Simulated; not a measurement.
## LiSiNH$_{4}$: single-point calculation

LiSiNH$_{4}$, computed with RKS wB97M-V/def2-TZVPP.

The geometry comes from this level: PBE0-D4/def2-TZVP.

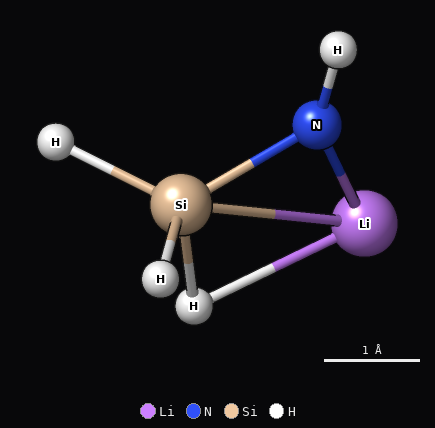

*The structure as given in the input (ball-and-stick view, seen at a tilt). Sticks mark near contacts.*

Bond lengths as drawn: H–Li 2.05 Å, H–N 1.01 Å, H–Si 1.50 to 1.54 Å, Li–N 1.76 Å, Li–Si 2.50 Å and N–Si 1.68 Å.

**Input file**
```yaml
crystal:
  periodic: [false, false, false]
  atoms:
    - {symbol: Li, position_ang: [-1.892971, -1.725241, 0.594278]}
    - {symbol: N, position_ang: [-0.632239, -1.075951, -0.443709]}
    - {symbol: Si, position_ang: [-0.194475, 0.101144, 0.667894]}
    - {symbol: H, position_ang: [-0.149264, -1.140042, -1.325256]}
    - {symbol: H, position_ang: [-1.195180, -0.219594, 1.792867]}
    - {symbol: H, position_ang: [-0.424234, 1.551524, 0.364644]}
    - {symbol: H, position_ang: [1.147521, 0.050744, 1.334873]}
basis:
  gaussian: {orbitals: def2-TZVPP}
hamiltonian: {xc: {name: wB97M-V}}
```

Command:
```bash
dft run in.yaml --threads 2 --pin off --events-out ev --progress --plain --max-ram 4352MiB
```

**Output**
```
Functional definition: wB97M-V
  name "wB97M-V"
  cite "Mardirossian & Head-Gordon, J. Chem. Phys. 144, 214110 (2016) doi:10.1063/1.4952647"
  cite "Becke, J. Chem. Phys. 107, 8554 (1997) doi:10.1063/1.475007"
  cite "Vydrov & Van Voorhis, J. Chem. Phys. 133, 244103 (2010) doi:10.1063/1.3521275"
  # Of w^i u^j: cxij and so on, Table III.
  parameter omega = 0.3/bohr
  parameter cx = 0.15
  parameter cx01 = 1.007
  parameter cx10 = 0.259
  parameter css00 = 0.443
  parameter css04 = -1.437
  parameter css10 = -4.535
  parameter css20 = -3.390
  parameter css43 = 4.278
  parameter cos00 = 1.000
  parameter cos10 = 1.358
  parameter cos20 = 2.924
  parameter cos21 = -8.812
  parameter cos60 = -1.390
  parameter cos61 = 9.142
  parameter b = 6.0
  parameter c = 0.01
  gx(w, u) = 1 - cx + cx01*u + cx10*w
  gss(w, u) = css00 + css04*u^4 + css10*w + css20*w^2 + css43*w^4*u^3
  gos(w, u) = cos00 + cos10*w + (cos20 + cos21*u)*w^2 + (cos60 + cos61*u)*w^6
  exchange = spin_sum(e_x_unif_sr(omega)*gx(b97_w, b97_u_x)) + cx*exact_x_sr(omega) + exact_x_lr(omega)
  correlation = spin_sum(e_c_pw_mod_same_spin*gss(b97_w, b97_u_same))
      + integral(e_c_pw_mod_opposite_spin*gos(b97_w_opposite, b97_u_opposite)) + vv10(b, c)
827 factors; their error is unknown
229 factors; integrals over basis functions are off by at most 1.9e-5 eV
mean field evaluation 1: about -9629.7042 eV, gradient 6.4e1 eV
mean field evaluation 2: about -9623.5946 eV, gradient 7.9e1 eV
mean field evaluation 4: about -9637.6242 eV, gradient 7.1e-1 eV
mean field evaluation 8: about -9637.6370 eV, gradient 1.7e-1 eV
mean field evaluation 16: about -9637.6371 eV, gradient 3.2e-5 eV
mean field -9637.63709191 eV, -354.1766305025 hartree, gradient 3.2e-5 eV, S^2 0.000000; 0 other end points of the search recorded, 0 dependent functions left out
reference -9637.63715059 eV, -354.1766326591 hartree; 14, 14 occupied and 134, 134 virtual orbitals, 827 factors
Total energy: -9637.63715059 eV, -354.1766326591 hartree
```

**Key numbers**

| quantity | value |
| --- | --- |
| outcome | converged |
| total energy | −9637.6372 eV |
| SCF solution under orbital rotations | stable |
| hardware | 2 threads of Intel Xeon @ 2.50GHz, 11 GiB of memory available, shared host |
| wall time | 8 s (CPU time 15 s) |
| peak memory | 0.35 GiB |
